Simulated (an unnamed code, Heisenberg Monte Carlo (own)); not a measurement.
# Two sublattices by hand: the ordering temperature of Ba2FeReO6

Ba2FeReO6 holds two kinds of magnetic site. Work out the mean-field ordering temperature by hand from the computed couplings, and check the program's value.

Method: PBE with U = 4.5 eV on Fe d and U = 1.5 eV on Re d; plane-wave spin-polarised DFT, collinear, PAW, exchange couplings from one run's states; PAW set soft_1, in the unnamed code.

## 1. Set-up

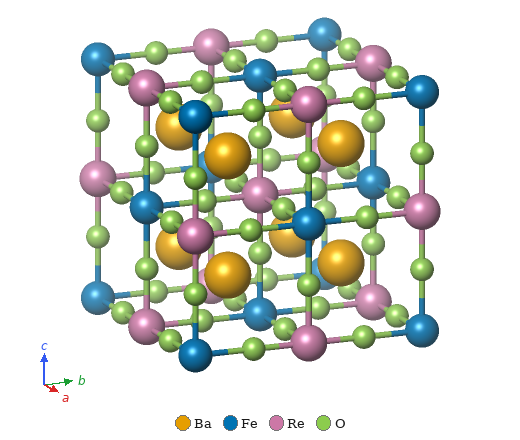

The cell as given, slightly off an axis (barium orange, iron blue, rhenium pink, oxygen green). This picture shows the conventional cell, with its axes. Some periodic images of atoms are drawn too.

## 2. Given

Input file input.yaml:

```yaml
crystal:
  lattice:
    - [0.0, 4.0796711311, 4.0796711311]
    - [4.0796711311, 0.0, 4.0796711311]
    - [4.0796711311, 4.0796711311, 0.0]
  atoms:
    - { symbol: Ba, position: [0.25, 0.25, 0.25] }
    - { symbol: Ba, position: [0.75, 0.75, 0.75] }
    - { symbol: Fe, position: [0.0, 0.0, 0.0], spin: 3.5 }
    - { symbol: Re, position: [0.5, 0.5, 0.5], spin: -0.5 }
    - { symbol: O, position: [0.743139, 0.256861, 0.743139] }
    - { symbol: O, position: [0.256861, 0.743139, 0.256861] }
    - { symbol: O, position: [0.256861, 0.743139, 0.743139] }
    - { symbol: O, position: [0.256861, 0.256861, 0.743139] }
    - { symbol: O, position: [0.743139, 0.256861, 0.256861] }
    - { symbol: O, position: [0.743139, 0.743139, 0.256861] }
magnetization:
  spin_polarized: true
kpoints:
  mp_grid: { grid: [6, 6, 6] }
  band_path:
    path:
      - [0.0, 0.0, 0.0]
      - [0.5, 0.0, 0.5]
      - [0.625, 0.25, 0.625]
      - [0.375, 0.375, 0.75]
      - [0.0, 0.0, 0.0]
      - [0.5, 0.5, 0.5]
      - [0.5, 0.25, 0.75]
    npoints: 11
hamiltonian:
  xc: pbe
  hubbard:
    sites:
      - { species: Fe, l: d, u_eff: 4.5, starting_ns: occupation_matrices }
      - { species: Re, l: d, u_eff: 1.5, starting_ns: occupation_matrices }
    projectors: ortho-atomic
  pseudopotentials: { kind: paw, paw: { folder: soft_1 } }
scf:
  occupations: { method: fermi_dirac, width: 0.05 }
  lower_state_search: "off"
output:
  write_bands: true
  eigenstates:
    nscf_kmesh: { grid: [8, 8, 8] }
    top_band: c88
    exchange_couplings: { magnetic: [{ species: Fe }, { species: Re }] }
checkpoint:
  read: ground.run
```

Started as:

```bash
dft run input.yaml --threads 4 --pin off --max-ram 15360MiB --backend cpu --events-out ev --progress --plain --runs-dir out
```

Numbers of over 12 decimals in the logs are rounded to 6 here.

Output:

```text
[...]
k-point 1 ↑: bands = [... 40 lower, 9.9492, 9.9828, 10.0808, 10.1256, 10.2206, 12.8394, 12.9875, 13.0114, ... 8 higher]
  k-point 2 ↑: bands = [... 40 lower, 9.6572, 9.6951, 9.8882, 10.5786, 10.7724, 12.7728, 12.9684, 13.0196, ... 8 higher]
  k-point 67 ↓: bands = [... 40 lower, 11.2967, 11.5250, 12.5687, 12.7687, 14.6676, 15.1421, 15.1441, 15.3390, ... 8 higher]
Occupation matrices written to <dir>
[key lines of the parts left out:]
SCF converged after 14 iterations
Magnetization: 3.0000 μB (45.0000 up, 42.0000 down)
Free energy (F): -30656.731127 eV
Fermi energy:    12.104996 eV
```

Run time: 66 min. Hardware: 4 threads of Arm Neoverse V1, shared host; peak memory 4 GiB; 4.4 h of CPU time.

This run about the ferrimagnetic state, at constrained moments, gave the couplings below, with E = −Σ J_ij e_i·e_j over ordered pairs of unit vectors. The magnetic atoms fall into two kinds: Fe(A) (Fe3) and Re(B) (Re4). For one atom of each kind the table lists the shells whose term z × |J| reaches 10 % of the larger total from either end (a cut chosen so that the result stays within 4 % of the full sum); s is +1 for parallel and −1 for opposed moments in this state.

| from | to | distance (Å) | z | s | J (meV) | z s J (meV) |
| --- | --- | --- | --- | --- | --- | --- |
| Fe(A) | Fe(A) | 5.77 | 4 | +1 | -1.5 | -6 |
| Fe(A) | Re(B) | 4.08 | 4 | -1 | -4.4 | 17.6 |
| Fe(A) | Re(B) | 4.08 | 2 | -1 | -6.41 | 12.8 |
| Re(B) | Fe(A) | 4.08 | 4 | -1 | -4.4 | 17.6 |
| Re(B) | Fe(A) | 4.08 | 2 | -1 | -6.41 | 12.8 |
| Re(B) | Re(B) | 5.77 | 8 | +1 | 2.01 | 16.1 |

## 3. The molecular fields

Let m_A and m_B be the thermal means along each atom's own direction. Each pair counts twice, so an atom of kind a feels h_a = 2 Σ_b M_ab m_b, with M_ab the sum of z s J from a to the atoms of kind b. For classical unit spins m_a ≈ h_a/(3 k_BT) near the transition, so order sets in where k_BT = (2/3) λ, with λ the largest eigenvalue of M.

| M (meV) | to Fe(A) | to Re(B) |
| --- | --- | --- |
| from Fe(A) | -6 | 30.42 |
| from Re(B) | 30.42 | 16.08 |

λ = (M_AA + M_BB)/2 + √[((M_AA − M_BB)/2)² + M_AB M_BA] = 5.040 + √[(-11.04)² + 925.4] = 37.4 meV, so T = 2 × 37.40 / (3 × 0.08617) = 289 K. The program, with all shells, gives 285 K.

## 4. Results

```json
{
  "largest eigenvalue of M": "37.4 meV",
  "mean-field temperature by hand": "289 K",
  "mean-field temperature of the program": "285 K"
}
```

The 2 × 2 matrix gives a mean-field temperature of 289 K, 1.6 % from the program's value. The eigenvector has m_B/m_A = 1.4: just below the transition Re(B) carries the larger order. With fluctuations the other estimates are 185 K by Tyablikov, 199 K by Monte Carlo (own code), smoothed heat-capacity peak and 222 K by its susceptibility peak.

Caveats: On simple test lattices, Monte Carlo cells of this size put the heat-capacity peak about 5 % under the transition. This exercise is set only for crystals whose listed pairs give the program's mean-field value within 4 %, so that agreement is no test of the method. Temperatures are for classical spins of fixed length. Moments collapsed or turned in other starts, so a Heisenberg model is a rough guide here. The cell is a computed entry of a database, at its computed volume; whether it is the phase that this substance takes at low temperature was not checked, so the results belong to this structure alone. The self-consistent state leaves out spin–orbit coupling, though moments sit on 4d or 5d atoms. The program's own search for lower states was off in the run that this rests on. This state has no gap, for one spin at least. Whether the real crystal is a metal was not checked: correlation or a distortion that this level or cell lacks can open a gap in such compounds, and a U can create order in a metal.

[Logs and program files are shortened in this print: banners, set-up blocks, solver, clock and traceback lines can be left out without a mark of their own.]

[Logs are printed without paths, hosts, clocks, repeated set-up lines and the standing remarks that a program may print on its own settings, such as how far it seeks lower states.]

[Hosts, paths, dates, database ids (printed as entryN), source tags and the programs' standing remarks are cut or masked in the printed files.]

[Where a cell is said to come from a database of computed structures, the database is the Materials Project.]
